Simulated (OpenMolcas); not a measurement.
Yb⁴⁺: multiconfigurational calculation

Yb⁴⁺. Computed at this level: state-averaged XMS-CASPT2, IPEA shift 0.15, closed shells 4d 5s 5p correlated, active space 12 electrons in the shell 4f, basis ANO-RCC-VDZ, DKH2 scalar Hamiltonian, spin-orbit coupling by RASSI with atomic mean-field integrals (OpenMolcas).

Summary:

- outcome: converged; degenerate states are split by up to 263 cm⁻¹
- lowest level: 4f¹² ³H₆
- first excited level: 4f¹² ³F₄, 5,909 cm⁻¹ (measured: 6,112)
- energy of the lowest spin-free term: −14043.99946 hartree
- energy of the lowest spin-orbit level: −14044.03644 hartree
- CASPT2 correlation energy: −0.5660 hartree
- largest spread among components of a term: 262.7 cm⁻¹
- lowest reference weight: 0.924
- hardware: 1 CPU thread, shared host
- wall time: 10 s

Notes:

The components of ³F, which symmetry makes degenerate, are split by 263 cm⁻¹ in CASPT2, and those of 3 more by over 50 cm⁻¹. This is an artefact; the levels of such states rest on averages and are uncertain by about as much. Limits: small basis contracted for the neutral atom, rough for a high charge; only configurations of the active space are included; spin-free states above about 37,000 cm⁻¹ are left out of the spin-orbit step.

Input:
```
&GATEWAY
Coord
1

Yb 0.0 0.0 0.0
Basis=ANO-RCC-VDZ
Group=XYZ
NoMove
AngMom=0.0 0.0 0.0
AMFI
&SEWARD
&RASSCF
FileOrb=start.orb
Symmetry=1
Spin=3
nActEl=12 0 0
Inactive=15 12
Ras2=0 7
CIRoot=18 18 1
SDav=21
CIMx=300
Iter=120 100
PrWF=0.3
OrbListing=Nothing
MaxOrb=0
Atom
>>> COPY $Project.JobIph JOB001
&RASSCF
FileOrb=start.orb
Symmetry=1
Spin=1
nActEl=12 0 0
Inactive=15 12
Ras2=0 7
CIRoot=28 28 1
SDav=28
CIMx=300
Iter=120 100
PrWF=0.3
OrbListing=Nothing
MaxOrb=0
Atom
CIOnly
>>> COPY $Project.JobIph JOB002
&RASSI
NrOfJobIphs=2 18 14
1 2 3 4 5 6 7 8 9 10 11 12 13 14 15 16 17 18
1 2 3 4 5 6 7 8 9 10 11 12 13 14
IphNames
JOB001
JOB002
EJob
SpinOrbit
DIPRint=1.0
SOCoupling=1000.0
Subsets=2
MEES
Property=10
'ANGMOM' 1 'ANGMOM' 2 'ANGMOM' 3 'MLTPL  1' 1 'MLTPL  1' 2 'MLTPL  1' 3
'AMFI' 1 'AMFI' 2 'AMFI' 3 'MLTPL  2' 6
SOProperty=3
'ANGMOM' 1 'ANGMOM' 2 'ANGMOM' 3
>>> COPY JOB001 $Project.JobIph
&CASPT2
XMultistate=18 1 2 3 4 5 6 7 8 9 10 11 12 13 14 15 16 17 18
Frozen=9 9
IPEA=0.15
MaxIter=60
WThr=0.0 0.3 0.05
PrWF=0.5
NoMix
>>> COPY JOB002 $Project.JobIph
&CASPT2
XMultistate=14 1 2 3 4 5 6 7 8 9 10 11 12 13 14
Frozen=9 9
IPEA=0.15
MaxIter=60
WThr=0.0 0.3 0.05
PrWF=0.5
NoMix
```

The file start.orb holds starting orbitals from an earlier step. A driver script formed the levels outside the program, from RASSI's spin-orbit matrix and the CASPT2 energies (for multi-state variants, the effective Hamiltonian), averaged over the components of each term or state. The log and the time are those of the CASPT2 step.

Launched with:
```bash
OMP_NUM_THREADS=1 MOLCAS_MEM=2252 MOLCAS_PROJECT=a pymolcas a.inp > a.log  # once for each step of the input, in one work folder
```

Output (extracts):
```
--- CASPT2 ---
Orbital specifications:
      -----------------------

      Symmetry species                           1   2
                                                ag  au
      Frozen orbitals                            9   9
      Inactive orbitals                          6   3
      Active orbitals                            0   7
      Secondary orbitals                        12  13
      Deleted orbitals                           0   0
      Number of basis functions                 27  32
Type of calculation                        XMS-CASPT2
      Fock operator                              state-average
      IPEA shift                                 0.15
      Real shift                                 0.00
      Imaginary shift                            0.00
      The input orbitals will be transformed to quasi-canonical
      The input states will be rotated to diagonalize the Fock operator
Reference energy:      -14043.4334191253
      E2 (Non-variational):      -0.5659037862
      E2 (Variational):          -0.5659037513
      Total energy:          -14043.9993228766
      Residual norm:              0.0000005431
      Reference weight:           0.92612
      Contributions to the CASPT2 correlation energy
      Active & Virtual Only:         -0.2573307173
      One Inactive Excited:          -0.1490967710
      Two Inactive Excited:          -0.1594762979
Reference energy:      -14043.4334191253
      E2 (Non-variational):      -0.5659377451
      E2 (Variational):          -0.5659377088
      Total energy:          -14043.9993568340
      Residual norm:              0.0000006011
      Reference weight:           0.92612
      Contributions to the CASPT2 correlation energy
      Active & Virtual Only:         -0.2573371159
      One Inactive Excited:          -0.1491058837
      Two Inactive Excited:          -0.1594947455
::    XMS-CASPT2 Root  1     Total energy: -14043.99997741
::    XMS-CASPT2 Root  2     Total energy: -14043.99989186
::    XMS-CASPT2 Root  3     Total energy: -14043.99977194
::    XMS-CASPT2 Root  4     Total energy: -14043.99973863
::    XMS-CASPT2 Root  5     Total energy: -14043.99958666
::    XMS-CASPT2 Root  6     Total energy: -14043.99946456
::    XMS-CASPT2 Root  7     Total energy: -14043.99928312
::    XMS-CASPT2 Root  8     Total energy: -14043.99925281
::    XMS-CASPT2 Root  9     Total energy: -14043.99919213
::    XMS-CASPT2 Root 10     Total energy: -14043.99908199
::    XMS-CASPT2 Root 11     Total energy: -14043.99887772
::    XMS-CASPT2 Root 12     Total energy: -14043.96713096
::    XMS-CASPT2 Root 13     Total energy: -14043.96677919
::    XMS-CASPT2 Root 14     Total energy: -14043.96676371
::    XMS-CASPT2 Root 15     Total energy: -14043.96650599
::    XMS-CASPT2 Root 16     Total energy: -14043.96611080
::    XMS-CASPT2 Root 17     Total energy: -14043.96602140
::    XMS-CASPT2 Root 18     Total energy: -14043.96593407
--- CASPT2 ---
Orbital specifications:
      -----------------------

      Symmetry species                           1   2
                                                ag  au
      Frozen orbitals                            9   9
      Inactive orbitals                          6   3
      Active orbitals                            0   7
      Secondary orbitals                        12  13
      Deleted orbitals                           0   0
      Number of basis functions                 27  32
Type of calculation                        XMS-CASPT2
      Fock operator                              state-average
      IPEA shift                                 0.15
      Real shift                                 0.00
      Imaginary shift                            0.00
      The input orbitals will be transformed to quasi-canonical
      The input states will be rotated to diagonalize the Fock operator
Reference energy:      -14043.3889681809
      E2 (Non-variational):      -0.5706771832
      E2 (Variational):          -0.5706771842
      Total energy:          -14043.9596453651
      Residual norm:              0.0000002627
      Reference weight:           0.92499
      Contributions to the CASPT2 correlation energy
      Active & Virtual Only:         -0.2570951922
      One Inactive Excited:          -0.1498780382
      Two Inactive Excited:          -0.1637039528
Reference energy:      -14043.3889681809
      E2 (Non-variational):      -0.5697059488
      E2 (Variational):          -0.5697059497
      Total energy:          -14043.9586741306
      Residual norm:              0.0000002607
      Reference weight:           0.92517
      Contributions to the CASPT2 correlation energy
      Active & Virtual Only:         -0.2568620786
      One Inactive Excited:          -0.1494916579
      Two Inactive Excited:          -0.1633522123
::    XMS-CASPT2 Root  1     Total energy: -14043.95798331
::    XMS-CASPT2 Root  2     Total energy: -14043.95785589
::    XMS-CASPT2 Root  3     Total energy: -14043.95782621
::    XMS-CASPT2 Root  4     Total energy: -14043.95774114
::    XMS-CASPT2 Root  5     Total energy: -14043.95768062
::    XMS-CASPT2 Root  6     Total energy: -14043.95758823
::    XMS-CASPT2 Root  7     Total energy: -14043.95754674
::    XMS-CASPT2 Root  8     Total energy: -14043.95747167
::    XMS-CASPT2 Root  9     Total energy: -14043.95734219
::    XMS-CASPT2 Root 10     Total energy: -14043.87778487
::    XMS-CASPT2 Root 11     Total energy: -14043.87774690
::    XMS-CASPT2 Root 12     Total energy: -14043.87757413
::    XMS-CASPT2 Root 13     Total energy: -14043.87747870
::    XMS-CASPT2 Root 14     Total energy: -14043.87712882
```

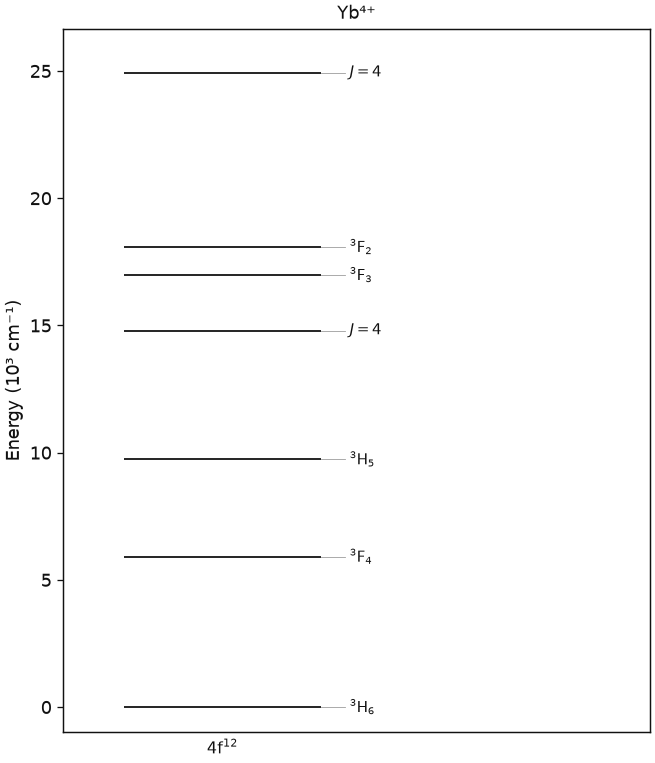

*Level diagram of Yb⁴⁺.*

The lowest level is 4f¹² ³H₆. The first excited level, 4f¹² ³F₄, lies at 5,910 cm⁻¹. All levels drawn have even parity, so no electric dipole line joins them. The leading LS term holds 78 % of a level on average, 100 % of the ground level. The ground level has g = 1.167. Spin-orbit coupling puts the ground level 8,110 cm⁻¹ below the lowest spin-free term.

| Configuration | Level | E (cm⁻¹) | LS purity (%) |
| --- | --- | --- | --- |
| 4f¹² | ³H₆ | 0 | 100 |
| 4f¹² | ³F₄ | 5,909 | 60 |
| 4f¹² | ³H₅ | 9,738 | 100 |
| 4f¹² | J = 4 (even, mixed) | 14,790 | 55 |
| 4f¹² | ³F₃ | 16,980 | 100 |
| 4f¹² | ³F₂ | 18,080 | 82 |
| 4f¹² | J = 4 (even, mixed) | 24,930 | 53 |
